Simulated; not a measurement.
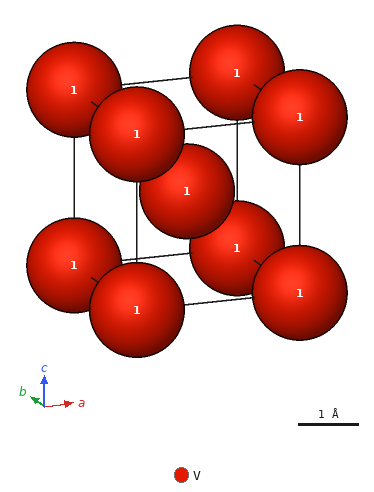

Figure 1. The structure as given in the input (spheres-only view of the cell 2 times as large as that of the calculation, set on its symmetry axes, seen slightly off an axis; atoms are numbered from 1 in the order of the input).

V: single-point calculation

System: V (I4/mmm, 1 atom in the cell).
Method: DFT, PBE, plane waves, PAW, no spin polarisation.

The structure derives from an entry of the Crystallography Open Database. Figures and captions count atoms from 1; the log counts them from 0 in places.

Input
```yaml
crystal:
  lattice:
    - [-1.46761, 1.46761, 1.535695]
    - [1.46761, -1.46761, 1.535695]
    - [1.46761, 1.46761, -1.535695]
  atoms:
    - { symbol: V, position: [0.0, 0.0, 0.0] }
basis:
  ecutwfc: 420
  precision: f64
kpoints:
  mp_grid: { grid: [22, 22, 22] }
hamiltonian:
  xc: pbe
scf:
  occupations: { method: gaussian, width: 0.3 }
  eigensolver: { kind: davidson }
output:
  forces: true
  eigenvalues: true
  stress: true
```

Launched with:
```bash
dft run input.yaml --threads 1 --pin off --max-ram 1228MiB --backend cpu --events-out ev --progress --plain --runs-dir out
```

The program's output
```
Engine: dft, x86_64-unknown-linux-gnu
Pseudopotentials: kind: paw
Pseudopotential: V, paw, valence charge 13, recommended cutoff 420 eV (normal), V.paw
Functional definition: PBE
  parameter kappa = 0.804
  parameter beta = 0.06672455060314922
  exchange = pbe_x(kappa = kappa, mu = beta*pi^2/3)
  correlation = pbe_c(beta = beta)
Crystal: 1 atoms, lattice volume = 13.231 Å³
Basis set: ecut = 420 eV, 257 PW (Γ), exchange–correlation on 36×36×36 points (8 copies of the dense FFT grid, shifted against one another)
Bands: 11, of which v1, the nominal top of the filled ones, is band 7 counted from 1 (6 counted from 0)
Symmetry: 16 space group operations
Space group: I4/mmm (ITA 139), of the structure as read, at distance tolerance 2.4e-5 Å
k-points: 834 of 10648
Non-local potential: V, projectors of the file, l = 0: 3, l = 1: 2, l = 2: 3, l = 3: 1
PAW form: soft (Blöchl's): semilocal exchange-correlation on the pseudo side does not see the compensation charge
PAW one-centre angular grid: V, 590 points (default); XC on 64 Gauss nodes
Initial density: superposition of atomic densities (neutral atoms: chi_scale 0, normalization atom), corrected by the library's trained network
Initial wavefunctions: pseudopotential atomic-orbital guess
Functional: x = pbe(κ = 0.804, μ = 0.2195149727645171), c = pbe(β = 0.06672455060314922)
SCF iter   1: F=—  HF=-2912.439901 eV  |F-HF|=—  |Δ(HF+E_count)|=         —  Δρ=4.61e-3  dr2=9.17e-4  ethr=1.77e-3  ⟨swp⟩=5.4  Hψ=35562  notcnv=0
preconditioner: auto → none  [metal: Δε(μ)=0.006 eV  Ē_g=6.866 eV  σ=0.300 eV  W_gap=0.01  n_scr=0 (ndim 8)  ℏωp=22.8 eV  f_vac=0.000  D(μ)=1.69/eV (n_scr^D=18)]
SCF iter   2: F=—  HF=-2912.439993 eV  |F-HF|=—  |Δ(HF+E_count)|=   9.19e-5  Δρ=2.22e-3  dr2=1.93e-4  ethr=7.05e-6  ⟨swp⟩=3.0  Hψ=17757  notcnv=0
SCF iter   3: F=—  HF=-2912.440052 eV  |F-HF|=—  |Δ(HF+E_count)|=   5.91e-5  Δρ=1.10e-3  dr2=1.09e-4  ethr=1.48e-6  ⟨swp⟩=3.0  Hψ=16670  notcnv=0
iter 4 solved again at ethr=1.98e-9 eV; its pass at ethr=8.36e-7 eV (dr2=2.58e-7 eV) is discarded
SCF iter   4: F=—  HF=-2912.440026 eV  |F-HF|=—  |Δ(HF+E_count)|=   2.62e-5  Δρ=6.56e-5  dr2=2.13e-7  ethr=1.98e-9  ⟨swp⟩=4.0  Hψ=39735  notcnv=0
eigensolver tolerance schedule: the retry pair's looser diagonalisation over-reported the residual by 0.21 of it (diagonalisation noise at 0.21 of the residual, at the tolerance the schedule requests for it); recorded, not acted on — ethr = c·dr2/N_el stays at c = 1.0e-1
iter 5 did not close the SCF: its close was put off for the readings that it lacked (scf_convergence_deferred on its scf_iter line)
SCF iter   5: F=-2912.440025 eV  HF=-2912.440025 eV  |F-HF|=2.17e-9  |Δ(HF+E_count)|=   4.24e-7  Δρ=7.77e-6  dr2=5.44e-9  ethr=1.64e-9  ⟨swp⟩=2.0  Hψ=14916  notcnv=0
SCF iter   6: F=-2912.440025 eV  HF=-2912.440025 eV  |F-HF|=1.08e-10  |Δ(HF+E_count)|=  8.64e-10  Δρ=1.46e-6  dr2=1.42e-10  ethr=4.19e-11  ⟨swp⟩=2.9  Hψ=16032  notcnv=0
the search or the solves at the SCF's close seem to have found levels that the self-consistency loop had missed (the run counts 1). By its estimate they hold under 1e-12 electrons; where the run keeps them, the occupations were computed again with them
SCF 1 converged in 6 iterations: F = -2912.440025 eV  dr2 = 1.42e-10
  Residual-converged pass: ⟨swp⟩=2.1  Hψ=14775  notcnv=0  max |occ|·‖R‖ = 6.6e-6 eV (tolerance 6.7e-6 eV)  dr2=1.49e-10  dr2_onsite=3.65e-11  max |Δocc| = 1.0e-9
  greatest PAW one-centre occupation: 1.000 electrons in one spin orbital (limit 2), on the V atom at site 0 (counted from 0), in its partial waves of l = 0
```

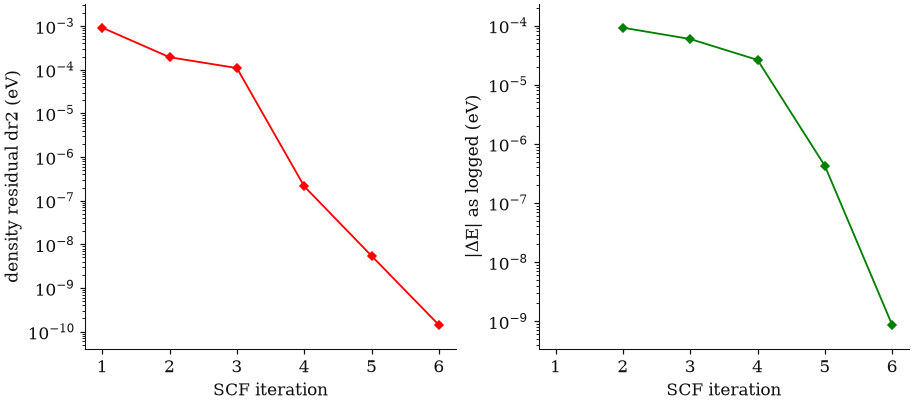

Figure 2. Convergence of the self-consistent field: density residual dr2 and size of the energy change against the SCF iteration. The residual falls at every step.

```
SCF converged after 6 iterations
Free energy (F): -2912.440025 eV
Harris-Foulkes:  -2912.440025 eV  (|F-HF|=1.08e-10)
Internal energy: -2912.364137 eV  (E = F + TS)
E sigma→0 (E₀):  -2912.402081 eV
Entropy (-TS):   -0.075888 eV (-75.888 meV/atom)
Fermi energy:    16.916495 eV
--- Per-component energies (eV) ---
  E_band       = -139.633977
  E_kinetic    = 337.039759
  E_local      = -881.360837  (includes V_loc(G=0)·N_el)
  E_nonlocal   = -45.476994
  E_hartree    = 406.920956
  E_xc         = -130.696269
  E_vxc        = -165.715588  (∫ρ·V_xc dr)
  E_paw        = -1112.853993  (= ΣΔE_a)
  E_vpaw       = -197.962060  (= ΣTr[D̂ρ^β])
  E_aug_tail   = 0.000266  (compensation charges beyond the density's cutoff)
  E_ewald      = -1485.937024
  E_smearing   = -0.075888  (= −TS)
  E_closure    = 0.000000  (closes the sum)
  Σ components = -2912.440025   (vs F -2912.440025, Δ=0.00e0)
--- Forces (eV/Å), atoms counted from 1 ---
  atom   1  V      0.00000000     0.00000000     0.00000000
  max |Σ_I F_I| component: 9.86e-32 eV/Å
--- Stress (GPa, compression-positive) ---
        5.867305       0.000000       0.000000
        0.000000       5.867305       0.000000
        0.000000       0.000000      -0.245271
  P = ⅓ Tr σ = 3.8298 GPa (38.298 kbar)
--- Band table (eV; the first three rows and the last of 834) ---
  k-point 0: bands = ["-46.7843", "-20.0532", "-20.0532", "-20.0522", "10.2472", "17.1951", "17.1951", "17.5538", "19.1397", "19.5514", "36.9623"]
  k-point 1: bands = ["-46.7800", "-20.0734", "-20.0588", "-20.0538", "10.3350", "17.1534", "17.2581", "17.5414", "19.1480", "19.5086", "37.0399"]
  k-point 2: bands = ["-46.7672", "-20.1320", "-20.0781", "-20.0557", "10.5936", "17.0335", "17.4444", "17.4951", "19.1734", "19.4020", "37.2245"]
  k-point 833: bands = ["-46.4275", "-20.7580", "-20.6726", "-20.6726", "13.7349", "13.8742", "20.6448", "20.7384", "20.7384", "26.2751", "27.7692"]
```

Results in brief

```json
{"quantity": "outcome", "value": "converged"}
{"quantity": "space group (tolerance 0.01 Å)", "value": "I4/mmm (139)"}
{"quantity": "electrons treated", "value": "13"}
{"quantity": "free energy", "value": "−2912.4400 eV"}
{"quantity": "Fermi energy", "value": "16.916 eV"}
{"quantity": "gap on the k-point mesh", "value": "none (metallic)"}
{"quantity": "pressure", "value": "3.83 GPa"}
{"quantity": "largest force (length of the vector)", "value": "under 0.001 eV/Å"}
{"quantity": "hardware", "value": "1 thread of an x86-64 CPU, shared host"}
{"quantity": "wall time", "value": "4.8 s"}
{"quantity": "peak memory", "value": "0.42 GiB"}
```

Remarks

Settings chosen away from the usual ones: scf.occupations.width set to 0.3 (from 0.15); scf.eigensolver.kind set to davidson; basis.precision set to f64. These settings are looser than, or depart from, a standard set-up, so the numbers are not reference values for this system. The run has no spin polarisation, so a magnetic state may lie lower.
